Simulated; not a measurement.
# GdBr: which moments are parallel?

GdBr (space group P3̄m1, No. 164). Collinear spins, PBEsol+U. Red arrows stand for moments up, blue ones for moments down; the arrows' direction in space is only a way to draw them. Other atoms are drawn small. Thin lines mark a cell that repeats in the calculation.

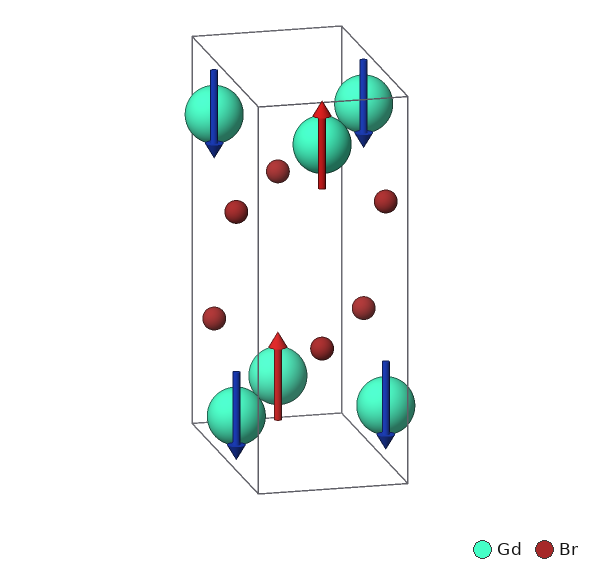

The Gd atoms carry 7.15 μB each, as the program attributes them to the atoms. Counted once each, as many moments point up as down, so the order is antiferromagnetic; the picture shows some atoms more than once. Seen from any one Gd atom, of the 3 Gd at 3.61 Å, 1 is parallel and 2 antiparallel; of the 6 Gd at 3.86 Å, 2 are parallel and 4 antiparallel; all three Gd at 5.29 Å are parallel. Whether this order is the lowest in energy takes runs of other orders to tell.

Cost of the run (SCF, PBEsol+U, spin-polarised, GdBr, 8 atoms, k-mesh 8×4×4, cutoff 420 eV): 41 s of wall time on 4 threads of Arm Neoverse V1, shared host.
